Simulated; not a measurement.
# Monolayer P: surface electronic structure, part 2 of 3

How far below the vacuum do the levels of monolayer P lie, and where along the normal do they sit?

DFT, PBE, plane-wave PAW, default files, scalar-relativistic.

So far. Step 2 (The crystal that the slab is cut from): The DOS rests on a finite mesh, so a small value at the Fermi level is uncertain. At the Fermi level the DOS is 0.02 states/eV a cell, a small value.

**4. Layer-resolved bands, DOS and potential**

The main run: bands along the zone's path, the projected DOS and the planar potential.

Input file input.yaml:

```yaml
crystal:
  lattice:
    - [4.4211036847, 0.0, 0.0]
    - [0.0, 3.3059928905, 0.0]
    - [0.0, 0.0, 17.13076816]
  atoms:
    - { symbol: P, position: [0.4179076794, 0.0, 0.5618927017] }
    - { symbol: P, position: [0.0820923206, 0.5, 0.5618927017] }
    - { symbol: P, position: [0.9179076794, 0.5, 0.4381072983] }
    - { symbol: P, position: [0.5820923206, 0.0, 0.4381072983] }
kpoints:
  mp_grid: { grid: [6, 8, 1] }
scf:
  occupations: { method: fermi_dirac, width: 0.02 }
  n_extra_bands: 8
hamiltonian:
  xc: pbe
  pseudopotentials: { kind: paw }
output:
  forces: true
  write_potential: true
  volumetric_format: []
  efg: { contact_densities: true }
  dos:
    projected: true
    de: 0.05
    e_range: [-30, 12]
    method: { smearing: { sigma: 0.12, scheme: gaussian } }
  eigenstates:
    kpoints:
      - [0.5, 0.0, 0.0]
      - [0.45, 0.0, 0.0]
      - [0.4, 0.0, 0.0]
      - [0.35, 0.0, 0.0]
      - [0.3, 0.0, 0.0]
      - [0.25, 0.0, 0.0]
      # [... 40 more points ...]
      - [0.5, 0.07142857, 0.0]
      - [0.5, 0.03571429, 0.0]
    e_range: [-8.0, 6.0]
    unfold:
      supercell_matrix: [[1, 0, 0], [0, 1, 0], [0, 0, 1]]
      layers:
        axis: 3
        edges: [0.204311, 0.408621, 0.423215, 0.576785, 0.591379, 0.795689]
```

On the command line:

```bash
> dft run input.yaml --threads 2 --pin off --max-ram 4096MiB --backend cpu --events-out ev --progress --plain --runs-dir out
```

Numbers of over 12 decimals in the logs are rounded to 6 here.

The program printed:

```text
[...]
Crystal: 4 atoms, lattice volume = 250.386 Å³
Basis set: ecut = 420 eV, 4949 PW (Γ), exchange–correlation on 60×48×240 points (8 copies of the dense FFT grid, shifted against one another)
Bands: 18, of which v1, the nominal top of the filled ones, is band 10 counted from 1 (9 counted from 0)
Symmetry: 8 space group operations
[...]
k-points: 20 of 48
[...]
SCF iter   1: F=—  HF=-3022.628136 eV  |F-HF|=—  |Δ(HF+E_count)|=         —  Δρ=1.56e-3  dr2=8.01e-3  ethr=1.77e-3  ⟨swp⟩=10.7  Hψ=3128  notcnv=0
[...]
SCF iter   6: F=-3022.627759 eV  HF=-3022.627759 eV  |F-HF|=1.44e-9  |Δ(HF+E_count)|=   3.82e-7  Δρ=9.59e-7  dr2=5.34e-9  ethr=5.00e-10  ⟨swp⟩=18.2  Hψ=3349  notcnv=0
SCF 1 converged in 6 iterations: F = -3022.627759 eV  dr2 = 5.34e-9
[...]
NSCF: frozen V_eff on 48 k-points
SCF converged after 6 iterations
Free energy (F): -3022.627759 eV
[...]
Internal energy: -3022.627759 eV  (E = F + TS)
E sigma→0 (E₀):  -3022.627759 eV
Fermi energy:    -0.874644 eV
[...]
--- Forces (eV/Å), atoms counted from 1 ---
  atom   1  P     -0.00206598    -0.00000000     0.09612237
  atom   2  P      0.00206598    -0.00000000     0.09612237
  atom   3  P     -0.00206598    -0.00000000    -0.09612237
  atom   4  P      0.00206598    -0.00000000    -0.09612237
  max |Σ_I F_I| component: 8.33e-17 eV/Å
[...]
atom   1  P  V_zz =    -8.106576   η = 0.0744   by run symmetry: allowed
            electrostatic potential = -1483.978524 V   contact ρ = 16026.255463 e/Å³
  atom   2  P  V_zz =    -8.106576   η = 0.0744   by run symmetry: allowed
            electrostatic potential = -1483.978524 V   contact ρ = 16026.255463 e/Å³
  atom   3  P  V_zz =    -8.106576   η = 0.0744   by run symmetry: allowed
            electrostatic potential = -1483.978524 V   contact ρ = 16026.255463 e/Å³
  atom   4  P  V_zz =    -8.106576   η = 0.0744   by run symmetry: allowed
            electrostatic potential = -1483.978524 V   contact ρ = 16026.255463 e/Å³
--- Band table (eV; the first three rows and the last of 20) ---
  k-point 0: bands = [... 6 lower, -4.7894, -3.1188, -3.0700, -1.2462, -0.5049, 0.2440, 1.3993, 2.1669, ... 4 higher]
  k-point 1: bands = [... 6 lower, -5.6284, -3.8556, -3.0317, -1.3075, -0.3263, 1.2488, 1.6354, 2.6002, ... 4 higher]
  k-point 2: bands = [... 6 lower, -5.3137, -4.1935, -2.9423, -1.7335, -0.0072, 0.1958, 1.9766, 2.3686, ... 4 higher]
  k-point 19: bands = [... 6 lower, -6.1408, -6.1408, -2.5693, -2.5693, 1.1555, 1.1555, 3.0392, 3.0392, ... 4 higher]
```

Elapsed: 8.2 s, on 2 threads of Arm Neoverse V2, shared host; peak memory 0.48 GiB; 16 s of CPU time.

This step gave:

* free energy: -3022.6278 eV
* Fermi energy: -0.8746 eV
* gap on the k-mesh: 0.7413 eV
* zero of energy: valence-band maximum
* share of occupied states in no projected shell: 0.0168 of the occupied states in the window
* ionisation potential, upper face: 4.906 eV
* upper vacuum level less the lowest empty level (Kohn–Sham affinity): 4.165 eV
* ionisation potential, lower face: 4.906 eV

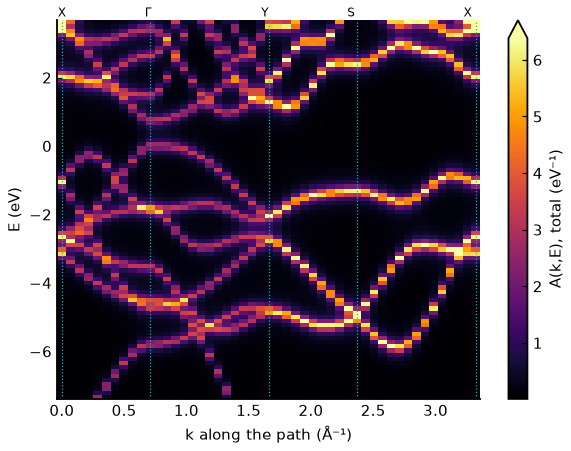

A(k,E), total over k along the path and E. Zero: valence-band maximum.

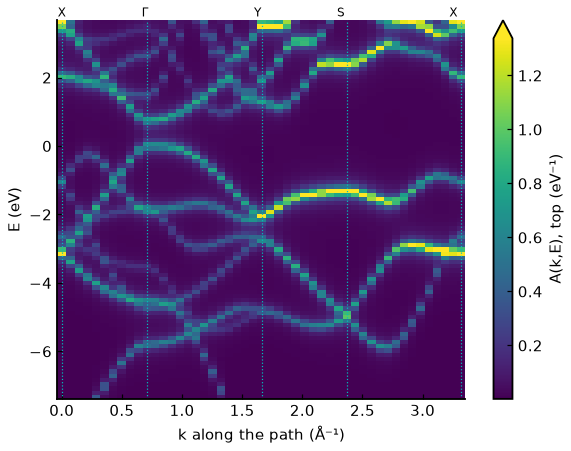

A(k,E), top over k along the path and E. Zero: valence-band maximum.

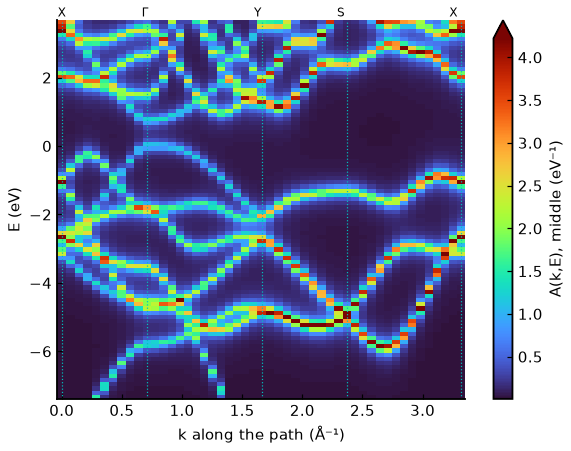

A(k,E), middle over k along the path and E. Zero: valence-band maximum.

Peaks of A(k,E) at the labelled points: for each region the eleven nearest the zero at most, each over 6 % of that point's highest, and the highest may be left out; weight and spread sum the levels within three half widths or 0.3 eV, so near peaks share levels. Peaks of the spectral function, the first 40 of 74 rows:

```
point  weight on  E (eV)  A (1/eV)  weight near the peak  rms spread of levels (eV)
    X      total   -3.11     6.649                     2                          0
    X      total   -2.63      6.66                     2                          0
    X      total   -1.05     6.406                     2                          0
    X      total    2.03     6.427                     2                          0
    X      total    3.41     7.806                     4                      0.097
    X      total    3.59     7.797                     4                      0.097
    X        top   -3.11     1.545                  0.48                          0
    X        top   -2.63     0.468                 0.126                          0
    X        top   -1.05     0.612                  0.19                          0
    X        top    2.03     0.936                 0.291                          0
    X        top    3.59     1.744                 0.677                      0.083
    X     middle   -3.11     2.699                 0.782                          0
    X     middle   -2.63     4.868                  1.49                          0
    X     middle   -1.05     4.646                 1.453                          0
    X     middle    2.03     3.682                 1.146                          0
    X     middle    3.41     5.018                 2.241                      0.094
    X     middle    3.57     3.731                 2.241                      0.094
    Γ      total   -4.71     3.894                     2                        0.1
    Γ      total   -4.53     3.892                     2                        0.1
    Γ      total   -3.55     3.269                     1                          0
    Γ      total   -1.85     6.053                     2                      0.024
    Γ      total   -0.01     3.268                     1                          0
    Γ      total    0.73       3.3                     1                          0
    Γ      total    1.49     3.305                     1                          0
    Γ      total    2.65     3.295                     1                          0
    Γ      total    3.41     3.334                     1                          0
    Γ        top   -4.69      0.44                 0.269                      0.096
    Γ        top   -4.51     0.611                 0.269                      0.096
    Γ        top   -3.55     0.185                 0.054                          0
    Γ        top   -1.85     0.788                  0.26                      0.023
    Γ        top   -0.01      0.75                 0.231                          0
    Γ        top    0.73     0.837                 0.258                          0
    Γ        top    1.49     0.358                 0.105                          0
    Γ        top    2.65     0.347                 0.104                          0
    Γ        top    3.41     0.176                 0.045                          0
    Γ     middle   -4.71     2.593                 1.187                      0.098
    Γ     middle   -4.53     2.052                 1.187                      0.098
    Γ     middle   -3.55     2.526                 0.779                          0
    Γ     middle   -1.85     3.552                 1.174                      0.024
    Γ     middle   -0.01     1.322                 0.401                          0
```

The DOS has structure finer than the step of the table below, so its rows give means over 2 eV, whole bins alone (the curve runs from -17.0 to 5.05 eV). Peaks (eV: height): total -9.2: 3.46, -3.4: 4.35, 1.8: 3.73, 2.6: 4.33, 2.9: 4.00, 3.6: 3.92, 4.5: 4.17; P 3p -5.1: 2.80, -3.4: 3.79, -1.6: 2.80, 1.8: 2.69, 2.6: 3.16, 2.9: 2.79, 3.6: 3.02; P 3s -14.4: 1.04, -13.1: 1.15, -12.6: 1.71, -12.0: 1.47, -9.8: 1.29, -9.2: 2.06, -8.6: 1.20.

The DOS by E, zero at the valence-band maximum; means over each step; values in states/eV/cell:

```
E (eV)  total   P 3p    P 3s
   -14  0.928  0.242   0.682
   -12  0.977  0.264   0.707
   -10   1.05  0.404   0.635
    -8  0.655  0.299   0.348
    -6   1.31   1.12   0.167
    -4   2.26   1.91   0.305
    -2   2.22   1.90   0.266
     0  0.586  0.495  0.0689
     2   2.58   1.86   0.330
     4   2.77   1.72   0.176
```

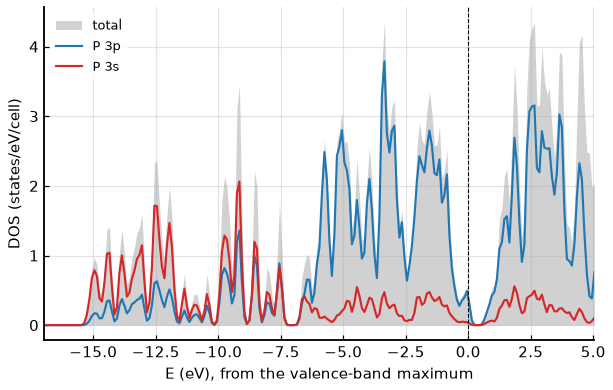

DOS, plotted against E.

Sums over each group's atoms; a table of it gives point samples, which can step over narrow peaks. DOS of the group against E, zero at the valence-band maximum; values in states/eV:

```
E (eV)  layer 1: P 3p  layer 2: P 3p  layer 1: P 3s  layer 2: P 3s
   -16              0              0              0              0
   -14          0.103          0.103          0.277          0.277
   -12          0.198          0.198          0.556          0.556
   -10          0.142          0.142          0.204          0.204
    -8          0.119          0.119          0.170          0.170
    -6          0.550          0.550         0.0847         0.0847
    -4          0.822          0.822          0.156          0.156
    -2           1.05           1.05          0.159          0.159
     0          0.155          0.155         0.0143         0.0143
     2          0.911          0.911          0.183          0.183
     4          0.543          0.543         0.0835         0.0835
```

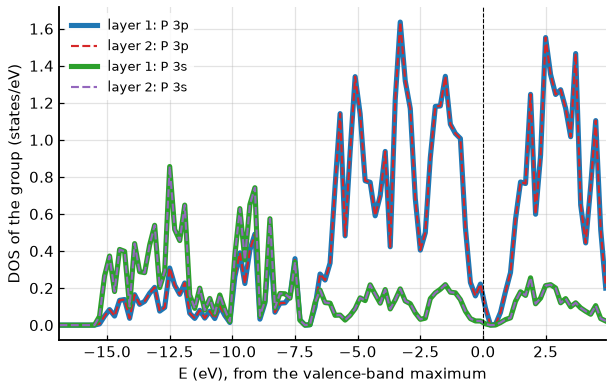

DOS of the group, plotted against E.

This run's widths, added to any smearing of the DOS itself: Gaussian 0.1 eV, Lorentzian 0.2 eV plus 0.08 an eV of depth. Table of intensity by binding energy, zero at the valence-band maximum; values in % of the maximum within 13 eV:

```
binding energy (eV)  21.2 eV  60 eV  1486.7 eV  5950 eV
                0.0     18.0   17.8       15.8     9.65
                2.5     59.8   58.2       50.4     29.8
                5.0     77.8   76.6       68.4     41.9
                7.5     18.3   28.8       49.0     46.2
               10.0     17.4   36.5       72.6     72.2
               12.5        -   43.9       97.0     99.5
               15.0        -   20.1       46.0     47.6
```

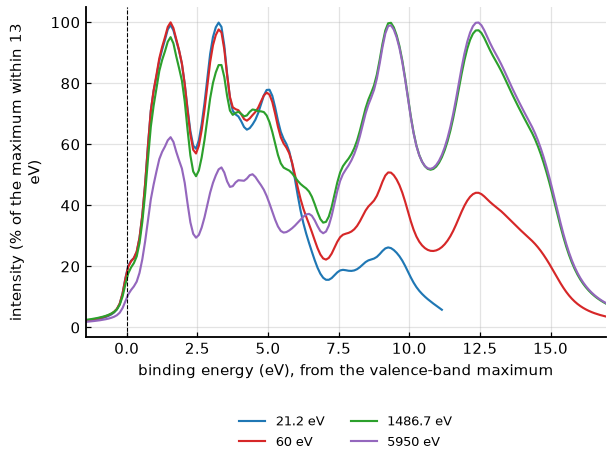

Intensity, plotted against binding energy.

Maxima picked by a test of local sharpness, so broad peaks and shoulders can be missing; peaks within 0.45 eV of a curve's cut are left out. Valence peaks, by row:

```
photon energy (eV)  binding energy (eV)  height (% of the maximum within 13 eV)  main shell  its share (%)
              21.2                9.278                                   26.23        P 3p          77.93
              21.2                5.028                                   78.12        P 3p          97.58
              21.2                3.278                                     100        P 3p          97.57
              21.2                1.528                                   99.13        P 3p          96.86
                60                12.38                                   44.17        P 3s          75.27
                60                9.278                                    50.9        P 3s          63.94
                60                4.978                                   76.98        P 3p          85.98
                60                3.278                                   97.85        P 3p          86.65
                60                1.528                                     100        P 3p          83.42
              1487                12.43                                   97.47        P 3s          93.32
              1487                9.328                                     100        P 3s          89.09
              1487                4.478                                   71.47        P 3s           53.3
              1487                3.928                                   70.73        P 3s          50.84
              1487                3.328                                   86.44        P 3p          58.19
              1487                1.528                                   95.16        P 3p          52.35
              5950                12.43                                     100        P 3s          98.25
              5950                9.328                                   99.16        P 3s          97.04
              5950                6.428                                   37.26        P 3s          90.07
              5950                4.428                                   50.28        P 3s          82.36
              5950                3.328                                   52.55        P 3s          74.29
              5950                1.528                                   62.36        P 3s          78.54
```

From the valence-band maximum. Planar mean, electrostatic potential against z:

```
z (Å)  planar mean, electrostatic potential (eV)
    0                                       4.91
    2                                       4.91
    4                                       4.90
    6                                       4.24
    8                                      -8.47
   10                                      -10.6
   12                                       4.86
   14                                       4.91
   16                                       4.91
```

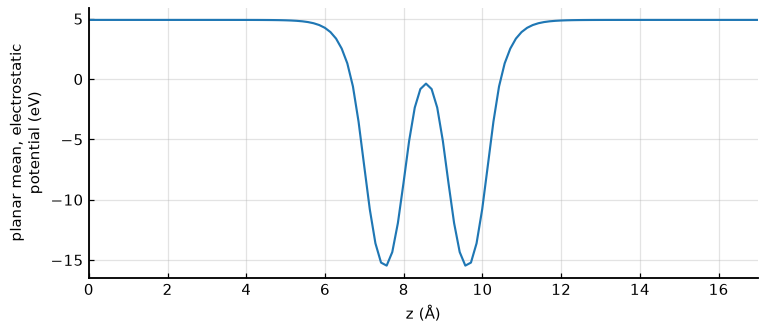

Planar mean, electrostatic potential against z.

The intensity has structure finer than the step of the table below, so its rows give means over 2 eV, whole bins alone (the curve runs from -17.0 to 1.45 eV). Peaks (eV: height): P K-beta -3.3: 99.9, -1.6: 98.7; P K-beta, E along x -3.3: 111, -1.7: 99.2; P K-beta, E along y -5.1: 89.3, -3.4: 92.7; P K-beta, E along z -1.4: 153; P L2,3 -12.4: 99.9, -9.4: 99.3, -4.5: 42.2, -1.6: 51.8.

Shapes are the site's partial DOS without matrix elements, which overweights lines from ligand s bands. Intensity against emission energy less the core level's binding energy, zero at the valence-band maximum; means over each step; values in % of the unpolarised maximum:

```
emission energy less the core level's binding energy (eV)  P K-beta  P K-beta, E along x  P K-beta, E along y  P K-beta, E along z  P L2,3
                                                      -14      9.93                 10.9                 10.8                 8.10    69.7
                                                      -12      13.0                 12.3                 17.0                 9.85    80.9
                                                      -10      17.7                 16.8                 22.3                 14.1    70.9
                                                       -8      20.9                 22.9                 20.0                 19.9    53.9
                                                       -6      51.1                 51.5                 58.7                 43.2    26.5
                                                       -4      84.2                 88.5                 83.3                 80.9    37.6
                                                       -2      88.2                 90.4                 58.3                  116    35.6
                                                        0      29.7                 29.7                 9.44                 49.8    9.93
```

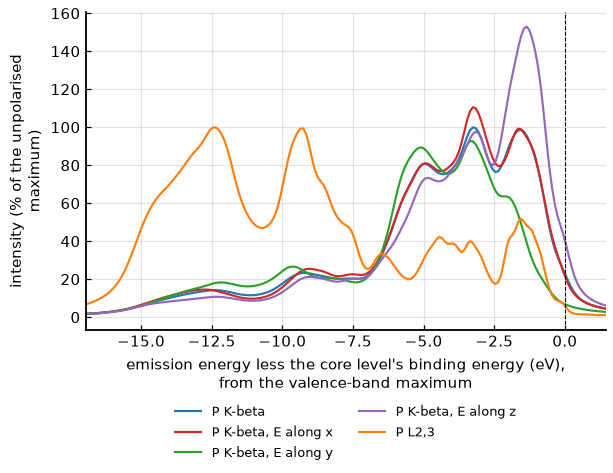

Intensity against emission energy less the core level's binding energy.

Window up to 5.0 eV. Shell moments, by row:

```
element  shell  occupied states an atom  centre of occupied part (eV)  rms width of occupied part (eV)  centre up to the window's top (eV)  rms width up to the window's top (eV)
      P     3s                    1.617                        -9.525                             4.07                              -7.822                                  5.685
      P     3p                    3.295                        -4.657                            3.387                              -1.915                                  4.597
```

Recipe: projected DOS times atomic cross section and asymmetry factor (unpolarised light, 90° from the beam), occupied states only, Fermi edge at 20 K, a Lorentzian width of 0.2 eV growing by 0.08 eV per eV of binding energy, and a resolution of 0.1 eV. Each atom is damped by exp[−depth/(λ cos θ)], θ = 45° from the normal, λ from the universal curve. Curves are cut 10 eV under the photon energy, above any shell that the free atom's threshold puts out of reach, or at the lower edge of the window: 11.2 eV at 21.2 eV, 17 eV at 60 eV, 17 eV at 1486.7 eV and 17 eV at 5950 eV. Matrix elements of the solid and inelastic losses aren't modelled, nor non-dipole terms, which matter above 3 keV.

Share of each shell in the spectrum's area (%), by photon energy:

```
shell  21.2 eV  60 eV  1486.7 eV  5950 eV
 P 3s      5.6   37.3       73.1     91.6
 P 3p     94.4   62.7       26.9      8.4
```

[end of part 2 of 3]

[Logs are printed without paths, hosts, clocks, repeated set-up lines and the standing remarks that a program may print on its own settings, such as how far it seeks lower states.]

[Hosts, paths, dates, database ids (printed as entryN), source tags and the programs' standing remarks are cut or masked in the printed files.]

[Maps of the electrostatic potential energy from the program leave out the sawtooth potential of an applied field or a dipole correction, so their vacuum need not be flat; work functions include it.]
